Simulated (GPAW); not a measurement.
# LiBr: convergence and level of theory in optics, part 2 of 2

Aim: to see which settings the spectrum of LiBr depends on, and what each costs.

GPAW 26.7.0; DFT, LDA, plane-wave PAW (GPAW data sets), scalar-relativistic, RPA, optical limit.

So far. Step 7 (Bootstrap kernel with scissors of 2 eV): ε∞ goes from 3.27 to 3.48 and the main peak goes from 7.49 to 7.64 eV, at about the same cost with the bands' step included (this step alone took 7.8 s, against 7.8 s). Kernel and scissors change together here, so their effects are mixed. Step 8 (ALDA kernel): ε∞ goes from 3.27 to 3.45 and the main peak goes from 7.49 to 7.45 eV, at about the same cost with the bands' step included (this step alone took 8.4 s, against 7.8 s).

**9. Coarser mesh, 8×8×8**

The spectrum is a sum over the zone, so the mesh is the first thing to converge.

This step: DFT, LDA, plane-wave PAW (GPAW data sets), scalar-relativistic, bands at fixed density (GPAW 26.7.0).

The input, nscf.py:

```python
from ase.dft.bandgap import bandgap
from gpaw import GPAW, FermiDirac

calc = GPAW('gs.gpw').fixed_density(kpts={'size': (8, 8, 8), 'gamma': True}, nbands=32, convergence={'bands': 26},
                                    occupations=FermiDirac(0.001), txt='nscf.txt')
print('gap (eV)', bandgap(calc, output=None)[0])
print('direct gap (eV)', bandgap(calc, direct=True, output=None)[0])
print('top band over the Fermi level (eV)', min(calc.get_eigenvalues(kpt=k)[25] for k in range(len(calc.get_ibz_k_points()))) - calc.get_fermi_level())
calc.write('full.gpw', mode='all')
```

Run with:

```bash
$ OMP_NUM_THREADS=1 python nscf.py
```

Numbers of over 12 decimals in the logs are rounded to 6 here.

The log of the run:

```text
Diagonalizing LCAO Hamiltonian
Converting LCAO to pw mode
convergence criteria:
- Maximum integral of absolute [eigenst]ate change: 4e-08 eV^2 / valence electron
maximum number of iterations: 150

SCF iterations
|iter     |      energy | eigst |  dens |
|iter:   1||             | +3.45 |       |
|iter:   2||             | +1.76 |       |
|iter:   3||             | -0.58 |       |
[...]
|iter:   7||             | -6.21 |       |
|iter:   8||             | -7.27 |       |
|iter:   9||             | -7.81c|       |
SCF steps: 9
  __  _  _
 | _ |_)|_||  |
 |__||  | ||/\| - 26.7.0

Versions:
  Python: 3.12.14
  ASE:    3.29.0
  Numpy:  2.5.5
  Scipy:  1.18.1
  Libxc:  7.0.0

Input parameters:
  mode=PW(ecut=450.000000),
  convergence={'bands': 26},
  gpts=array([20, 20, 20]),
  kpts=MonkhorstPack(size=(8, 8, 8), gamma=True),
  maxiter=150,
  nbands=32,
  occupations=Occupations(name='fermi-dirac', width=0.001, fixmagmom=False),
  parallel={},
  xc=XC(name='LDA')

--- standard output ---
gap (eV) 4.648223
direct gap (eV) 4.648223
top band over the Fermi level (eV) 29.823025
```

The job ended after 12 s (1 thread of Arm Neoverse V1, shared host; peak memory 0.15 GiB).

Read-outs, printed or worked out from the files:

- gap on the k-mesh: 4.648 eV

Against step 3 (now k-mesh 8×8×8), the gap on the k-mesh goes from 4.64 to 4.65 eV.

**10. Dielectric function on the coarser mesh, 8×8×8**

A change of the response mesh tests the sum over the zone.

This step: DFT, LDA, plane-wave PAW (GPAW data sets), scalar-relativistic, RPA, optical limit (GPAW 26.7.0).

The input, df.py:

```python
from gpaw.response.df import DielectricFunction

df = DielectricFunction('full.gpw', frequencies={'type': 'nonlinear', 'domega0': 0.03, 'omega2': 8},
                        ecut=50,
                        eta=0.1,
                        nbands=26,
                        txt='df.txt')
for direction in ['x']:
    df.get_dielectric_function(xc='RPA', direction=direction, filename=f'df_{direction}.csv')
```

Run with:

```bash
$ OMP_NUM_THREADS=1 python df.py
```

The log of the run:

```text
Using integrator: PointIntegrator
NonLinearFrequencyDescriptor(from 0.000 to 51.018 eV, 468 points)
Nonperiodic BCs:  [False False False]
Using integrator: PointIntegrator
NonLinearFrequencyDescriptor(from 0.000 to 51.018 eV, 468 points)
Nonperiodic BCs:  [False False False]

Calculating chi0 body with:
    Ground state adapter containing:
    Number of spins: 1
    Number of kpoints: 512
    Number of irreducible kpoints: 29
    Number of completely occupied states: 4
    Number of partially occupied states: 4

    Linear response parametrization:
    q_c: [0.0, 0.0, 0.0]
[...]
Calculating chi0 optical extensions with:
    Ground state adapter containing:
    Number of spins: 1
    Number of kpoints: 512
    Number of irreducible kpoints: 29
    Number of completely occupied states: 4
    Number of partially occupied states: 4

    Linear response parametrization:
    Number of frequency points: 468
    Planewave cutoff: 50.0
    Number of bands: 26
    Number of planewaves: 27
    Broadening (eta): 0.1
Integrating chi0 head and wings.

Symmetries of q_c:
    Direct symmetries (Uq -> q): 48
    Indirect symmetries (TUq -> q): 0
In total 48 allowed symmetries.

29 groups of equivalent kpoints. 94.3359375% reduction.

Integral kind: spectral function wings
```

Run time: 2.9 s. Hardware: 1 thread; peak memory 0.18 GiB.

Read-outs, printed or worked out from the files:

- electronic dielectric constant ε∞, mean over x, y and z (by symmetry where fewer were run): 3.271
- centre of weight of the strongest loss peak in the window: 15.45 eV

The sum runs over mesh points 0.25 Å⁻¹ apart with no interpolation, so peaks are partly noise of the mesh and static values carry its error.

The Im ε has structure finer than the step of the table below, so its rows give means over 2 eV, whole bins alone (the curve runs from 0 to 19.9 eV). Peaks (eV: height): base run 6.3: 4.53, 6.8: 4.98, 7.5: 6.84, 8.9: 4.12; dielectric function on the coarser mesh, 8×8×8 5.8: 3.99, 6.3: 5.56, 7.4: 6.93, 8.5: 3.97, 8.9: 4.45, 9.6: 4.90, 10.4: 4.35.

The runs together. Im ε against photon energy; means over each step:

| photon energy (eV) | base run | dielectric function on the coarser mesh, 8×8×8 |
| --- | --- | --- |
| 2 | 0.0180 | 0.0181 |
| 4 | 0.152 | 0.145 |
| 6 | 2.98 | 3.00 |
| 8 | 4.07 | 4.07 |
| 10 | 3.46 | 3.39 |
| 12 | 2.15 | 2.22 |
| 14 | 0.732 | 0.727 |
| 16 | 0.550 | 0.537 |
| 18 | 0.483 | 0.497 |

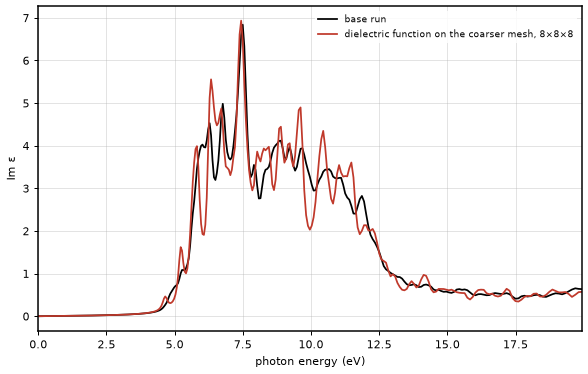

Im ε against photon energy.

ε∞ stays at 3.27, in 24 % of the base run's time with the bands' step included (this step alone took 2.9 s, against 7.8 s).

**11. Cost and result**

Times include the step that made the bands; memory is that of the last step alone.

Times are for 1 thread of Arm Neoverse V1, shared host. The series side by side:

| no. | run | electronic dielectric constant ε∞, mean over x, y and z (by symmetry where fewer were run) | time | memory (GiB) |
| --- | --- | --- | --- | --- |
| 1 | dielectric function, RPA | 3.269 | 63 s | 0.19 |
| 2 | local-field cutoff, 100 eV | 3.245 | 66 s | 0.45 |
| 3 | fewer bands | 3.251 | 60 s | 0.19 |
| 4 | bootstrap kernel with scissors of 2 eV | 3.480 | 63 s | 0.19 |
| 5 | ALDA kernel | 3.454 | 63 s | 0.39 |
| 6 | dielectric function on the coarser mesh, 8×8×8 (k not converged) | 3.271 | 15 s | 0.18 |

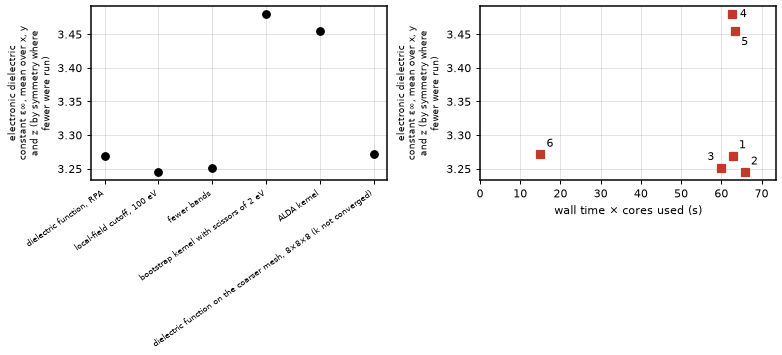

The series as plots; the last panel sets the first result against cost, with the runs numbered as in the table.

**12. What came out**

```json
{"electronic dielectric constant ε∞, mean over x, y and z (by symmetry where fewer were run) (RPA)": "3.27", "main peak of Im epsilon, first axis": "7.49 eV"}
```

**Reading.** ε∞ moves most in “bootstrap kernel with scissors of 2 eV” (+6 %) and “ALDA kernel” (+6 %). It changes by under 1 % in “local-field cutoff, 100 eV”, “fewer bands” and “dielectric function on the coarser mesh, 8×8×8”. On the mesh the gap is 4.64 eV and the least direct gap 4.65 eV. Across the runs of step 11 the electronic dielectric constant ε∞, mean over x, y and z (by symmetry where fewer were run) runs from 3.24 (local-field cutoff, 100 eV) to 3.48 (bootstrap kernel with scissors of 2 eV), while the wall time spans a factor of 4.4. In the base spectrum excitons and phonon-assisted transitions are missing; LDA gaps are as a rule too small, which pulls the onset down and ε∞ up. Long-range and bootstrap kernels model the attraction of electron and hole only roughly. The sum runs over mesh points, so small or evenly spaced maxima can still be ripples of the mesh.

[Machine, clock and banner lines and Python warnings are left out of the logs.]

[Logs are printed without paths, hosts, clocks, repeated set-up lines and the standing remarks that a program may print on its own settings, such as how far it seeks lower states.]

[Hosts, paths, dates, database ids (printed as entryN), source tags and the programs' standing remarks are cut or masked in the printed files.]
